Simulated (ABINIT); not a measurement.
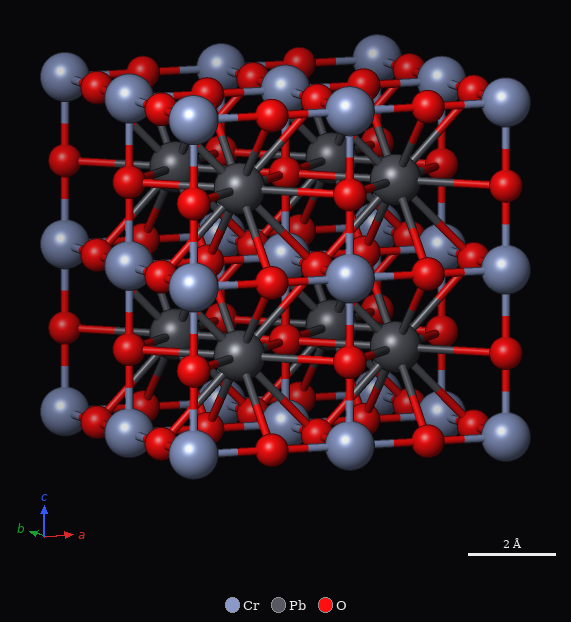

Figure 1. The structure as given in the input (ball-and-stick view of the cell of the calculation, repeated 2 × 2 × 2, seen slightly off an axis). An atom can appear more than once, as a periodic image.

Hubbard response calculation, with input and output: CrPbO$_{3}$ (part 1 of 3)

The run: hubbard response calculation of CrPbO$_{3}$ (Pm-3m, 5 atoms in the cell). Method and program: Kohn-Sham DFT of a periodic cell, PBEsol, DFT+U, JTH PAW PBE v2.0, spin-polarised (ABINIT 10.8.3).

The structure derives from a Materials Project entry.

Input:
```
# Datasets
ndtset 2

# Pseudopotentials
pp_dirpath "./"
pseudos "Cr.GGA_PBE-JTH.xml, Pb.GGA_PBE-JTH.xml, O.GGA_PBE-JTH.xml"

# Structure
acell 3*1.0 Angstrom
rprim
     3.9170570000     0.0000000000     0.0000000000
     0.0000000000     3.9170570000     0.0000000000
     0.0000000000     0.0000000000     3.9170570000
ntypat 3
znucl 24 82 8
natom 5
typat 1 2 3 3 3
xred
            0.0            0.0            0.0
            1/2            1/2            1/2
            1/2            0.0            0.0
            0.0            1/2            0.0
            0.0            0.0            1/2

# Plane-wave basis
ecut 517.016339 eV
pawecutdg 38.0
pawxcdev 0

# k points
kptopt 2
ngkpt 4 4 4
nshiftk 1
shiftk 0.0 0.0 0.0

# Exchange and correlation
ixc -116133

# Bands and occupations
nband 29
occopt 3
tsmear 0.05 eV

# Spin
nsppol 2
spinat
     0.0000000000     0.0000000000     3.0000000000
     0.0000000000     0.0000000000     0.0000000000
     0.0000000000     0.0000000000     0.0000000000
     0.0000000000     0.0000000000     0.0000000000
     0.0000000000     0.0000000000     0.0000000000
nsym 1

# DFT+U
usepawu 1
lpawu 2 -1 -1
upawu 0.0 0.0 0.0 eV
jpawu 0.0 0.0 0.0 eV
dmatpuopt 3

# SCF cycle
nstep 120
tolvrs 1.0e-9

# Output
prteig 0
prtebands 0
prtden 0
prtwf 0

# Linear response
irdwfk 1
macro_uj 1
pawujat 1
pawujv1 -0.1 eV
pawujv2 0.1 eV
```

File gs.abi:
```
# Pseudopotentials
pp_dirpath "./"
pseudos "Cr.GGA_PBE-JTH.xml, Pb.GGA_PBE-JTH.xml, O.GGA_PBE-JTH.xml"

# Structure
acell 3*1.0 Angstrom
rprim
     3.9170570000     0.0000000000     0.0000000000
     0.0000000000     3.9170570000     0.0000000000
     0.0000000000     0.0000000000     3.9170570000
ntypat 3
znucl 24 82 8
natom 5
typat 1 2 3 3 3
xred
            0.0            0.0            0.0
            1/2            1/2            1/2
            1/2            0.0            0.0
            0.0            1/2            0.0
            0.0            0.0            1/2

# Plane-wave basis
ecut 517.016339 eV
pawecutdg 38.0
pawxcdev 0

# k points
kptopt 2
ngkpt 4 4 4
nshiftk 1
shiftk 0.0 0.0 0.0

# Exchange and correlation
ixc -116133

# Bands and occupations
nband 29
occopt 3
tsmear 0.05 eV

# Spin
nsppol 2
spinat
     0.0000000000     0.0000000000     3.0000000000
     0.0000000000     0.0000000000     0.0000000000
     0.0000000000     0.0000000000     0.0000000000
     0.0000000000     0.0000000000     0.0000000000
     0.0000000000     0.0000000000     0.0000000000
nsym 1

# DFT+U
usepawu 1
lpawu 2 -1 -1
upawu 0.0 0.0 0.0 eV
jpawu 0.0 0.0 0.0 eV
dmatpuopt 3

# SCF cycle
nstep 120
tolvrs 1.0e-9

# Output
prteig 0
prtebands 0
prtden 0
```

Run as:
```bash
abinit gs.abi > log 2>&1
ln -s gso_WFK runi_DS1_WFK
ln -s gso_WFK runi_DS2_WFK
abinit run.abi > log 2>&1
lruj runo_DS1_LRUJ.nc runo_DS2_LRUJ.nc > lruj.log 2>&1
```

What the program printed:
```
.Version 10.8.3 of ABINIT
 DATASET    1 : space group P1 (#  1); Bravais aP (primitive triclinic)
================================================================================
 Values of the parameters that define the memory need for DATASET  1.
     intxc =       0    ionmov =       0      iscf =      17    lmnmax =      18
     lnmax =       6     mgfft =      30  mpssoang =       3    mqgrid =    3001
     natom =       5  nloc_mem =       2    nspden =       2   nspinor =       1
    nsppol =       2      nsym =       1    n1xccc =       1    ntypat =       3
    occopt =       3   xclevel =       2
       mpw =        1611          nfft =       27000          nkpt =          36
 PAW method is used; the additional fine FFT grid is defined by:
   mgfftf=        45    nfftf =     91125
================================================================================
================================================================================

 DATASET    2 : space group P1 (#  1); Bravais aP (primitive triclinic)
================================================================================
 Values of the parameters that define the memory need for DATASET  2.
     intxc =       0    ionmov =       0      iscf =      17    lmnmax =      18
     lnmax =       6     mgfft =      30  mpssoang =       3    mqgrid =    3001
     natom =       5  nloc_mem =       2    nspden =       2   nspinor =       1
    nsppol =       2      nsym =       1    n1xccc =       1    ntypat =       3
    occopt =       3   xclevel =       2
       mpw =        1611          nfft =       27000          nkpt =          36
 PAW method is used; the additional fine FFT grid is defined by:
   mgfftf=        45    nfftf =     91125
================================================================================
================================================================================

--------------------------------------------------------------------------------
------------- Echo of variables that govern the present computation ------------
--------------------------------------------------------------------------------
 -outvars: echo values of preprocessed input variables --------
            acell      1.8897261259E+00  1.8897261259E+00  1.8897261259E+00 Bohr
              amu      5.19961000E+01  2.07200000E+02  1.59994000E+01
         atvshift1      -0.00367   -0.00367   -0.00367   -0.00367   -0.00367
                        -0.00367   -0.00367   -0.00367   -0.00367   -0.00367
                         0.00000    0.00000    0.00000    0.00000    0.00000
                         0.00000    0.00000    0.00000    0.00000    0.00000
                         0.00000    0.00000    0.00000    0.00000    0.00000
                         0.00000    0.00000    0.00000    0.00000    0.00000
                         0.00000    0.00000    0.00000    0.00000    0.00000
                         0.00000    0.00000    0.00000    0.00000    0.00000
                         0.00000    0.00000    0.00000    0.00000    0.00000
                         0.00000    0.00000    0.00000    0.00000    0.00000
         atvshift2       0.00367    0.00367    0.00367    0.00367    0.00367
                         0.00367    0.00367    0.00367    0.00367    0.00367
                         0.00000    0.00000    0.00000    0.00000    0.00000
                         0.00000    0.00000    0.00000    0.00000    0.00000
                         0.00000    0.00000    0.00000    0.00000    0.00000
                         0.00000    0.00000    0.00000    0.00000    0.00000
                         0.00000    0.00000    0.00000    0.00000    0.00000
                         0.00000    0.00000    0.00000    0.00000    0.00000
                         0.00000    0.00000    0.00000    0.00000    0.00000
                         0.00000    0.00000    0.00000    0.00000    0.00000
           diemix      4.50000000E-01
        dmatpuopt           3
             ecut      1.90000000E+01 Hartree
           irdwfk           1
              ixc     -116133
           jdtset        1    2
           kptopt           2
         kptrlatt        4    0    0      0    4    0      0    0    4
          kptrlen      2.96086598E+01
            lpawu           2      -1      -1
         macro_uj        1
            natom           5
            nband          29
        natvshift        5
           ndtset           2
            ngfft          30      30      30
          ngfftdg          45      45      45
             nkpt          36
           nspden           2
           nsppol           2
            nstep         120
             nsym           1
           ntypat           3
           occopt           3
        pawecutdg      3.80000000E+01 Hartree
           pawujv1    -3.6749322176E-03 Hartree
           pawujv2     3.6749322176E-03 Hartree
         pawxcdev           0
           prtden           0
        prtebands           0
           prteig           0
            prtwf           0
            rprim      3.9170570000E+00  0.0000000000E+00  0.0000000000E+00
                       0.0000000000E+00  3.9170570000E+00  0.0000000000E+00
                       0.0000000000E+00  0.0000000000E+00  3.9170570000E+00
          spgroup           1
           spinat      0.0000000000E+00  0.0000000000E+00  3.0000000000E+00
                       0.0000000000E+00  0.0000000000E+00  0.0000000000E+00
                       0.0000000000E+00  0.0000000000E+00  0.0000000000E+00
                       0.0000000000E+00  0.0000000000E+00  0.0000000000E+00
                       0.0000000000E+00  0.0000000000E+00  0.0000000000E+00
           tolvrs      1.00000000E-09
           tsmear      1.83746611E-03 Hartree
            typat      1  2  3  3  3
          usepawu           1
           useylm           1
           xangst      0.0000000000E+00  0.0000000000E+00  0.0000000000E+00
                       1.9585285000E+00  1.9585285000E+00  1.9585285000E+00
                       1.9585285000E+00  0.0000000000E+00  0.0000000000E+00
                       0.0000000000E+00  1.9585285000E+00  0.0000000000E+00
                       0.0000000000E+00  0.0000000000E+00  1.9585285000E+00
            xcart      0.0000000000E+00  0.0000000000E+00  0.0000000000E+00
                       3.7010824748E+00  3.7010824748E+00  3.7010824748E+00
                       3.7010824748E+00  0.0000000000E+00  0.0000000000E+00
                       0.0000000000E+00  3.7010824748E+00  0.0000000000E+00
                       0.0000000000E+00  0.0000000000E+00  3.7010824748E+00
             xred      0.0000000000E+00  0.0000000000E+00  0.0000000000E+00
                       5.0000000000E-01  5.0000000000E-01  5.0000000000E-01
                       5.0000000000E-01  0.0000000000E+00  0.0000000000E+00
                       0.0000000000E+00  5.0000000000E-01  0.0000000000E+00
                       0.0000000000E+00  0.0000000000E+00  5.0000000000E-01
            znucl       24.00000   82.00000    8.00000

================================================================================

 chkinp: Checking input parameters for consistency, jdtset=   1.

 chkinp: Checking input parameters for consistency, jdtset=   2.

================================================================================
== DATASET  1 ==================================================================

--- !DatasetInfo
iteration_state: {dtset: 1, }
dimensions: {natom: 5, nkpt: 36, mband: 29, nsppol: 2, nspinor: 1, nspden: 2, mpw: 1611, }
cutoff_energies: {ecut:  19.0, pawecutdg:  38.0, }
electrons: {nelect:   4.60000000E+01, charge:   0.00000000E+00, occopt:   3.00000000E+00, tsmear:   1.83746611E-03, }
meta: {optdriver: 0, ionmov: 0, optcell: 0, iscf: 17, paral_kgb: 0, }
...

 Real(R)+Recip(G) space primitive vectors, cartesian coordinates (Bohr,Bohr^-1):
 R(1)=  7.4021649  0.0000000  0.0000000  G(1)=  0.1350956  0.0000000  0.0000000
 R(2)=  0.0000000  7.4021649  0.0000000  G(2)=  0.0000000  0.1350956  0.0000000
 R(3)=  0.0000000  0.0000000  7.4021649  G(3)=  0.0000000  0.0000000  0.1350956
 Unit cell volume ucvol=  4.0557976E+02 bohr^3
 Angles (23,13,12)=  9.00000000E+01  9.00000000E+01  9.00000000E+01 degrees

 Coarse grid specifications (used for wave-functions):

 getcut: wavevector=  0.0000  0.0000  0.0000  ngfft=  30  30  30
         ecut(hartree)=     19.000   => boxcut(ratio)=   2.06548

 Fine grid specifications (used for densities):

 getcut: wavevector=  0.0000  0.0000  0.0000  ngfft=  45  45  45
         ecut(hartree)=     38.000   => boxcut(ratio)=   2.14209

--- Pseudopotential description ------------------------------------------------
- pspini: atom type   1  psp file is ./Cr.GGA_PBE-JTH.xml
 Pseudopotential format is: paw10
 basis_size (lnmax)=  6 (lmn_size= 18), orbitals=   0   0   1   1   2   2
 Spheres core radius: rc_sph= 2.10817612
 Shapefunction is SIN type: shapef(r)=[sin(pi*r/rshp)/(pi*r/rshp)]**2
 Radius for shape functions =  1.80035846
 Compensation charge density is not taken into account in XC energy/potential

- pspini: atom type   2  psp file is ./Pb.GGA_PBE-JTH.xml
 Pseudopotential format is: paw10
 basis_size (lnmax)=  6 (lmn_size= 18), orbitals=   0   0   1   1   2   2
 Spheres core radius: rc_sph= 2.40264019
 Shapefunction is BESSEL type: shapef(r,l)=aa(1,l)*jl(q(1,l)*r)+aa(2,l)*jl(q(2,l)*r)
 Radius for shape functions =  2.00872932
 Compensation charge density is not taken into account in XC energy/potential

- pspini: atom type   3  psp file is ./O.GGA_PBE-JTH.xml
 Pseudopotential format is: paw10
 basis_size (lnmax)=  4 (lmn_size=  8), orbitals=   0   0   1   1
 Spheres core radius: rc_sph= 1.41465230
 Shapefunction is SIN type: shapef(r)=[sin(pi*r/rshp)/(pi*r/rshp)]**2
 Radius for shape functions =  1.20231231
 Compensation charge density is not taken into account in XC energy/potential

   2.95936461E+03                                ecore*ucvol(ha*bohr**3)
--------------------------------------------------------------------------------

-inwffil : will read wavefunctions from disk file runi_DS1_WFK

 ******************************************
 DFT+U Method used: FLL
 ******************************************

================================================================================

--- !BeginCycle
iteration_state: {dtset: 1, }
solver: {iscf: 17, nstep: 120, nline: 4, wfoptalg: 10, }
tolerances: {tolvrs: 1.00E-09, }
...
```

The ABINIT run behind this (5 atoms in its input) took 13 min of wall time on one thread of Arm Neoverse V1. The host was shared, so the time is rough.
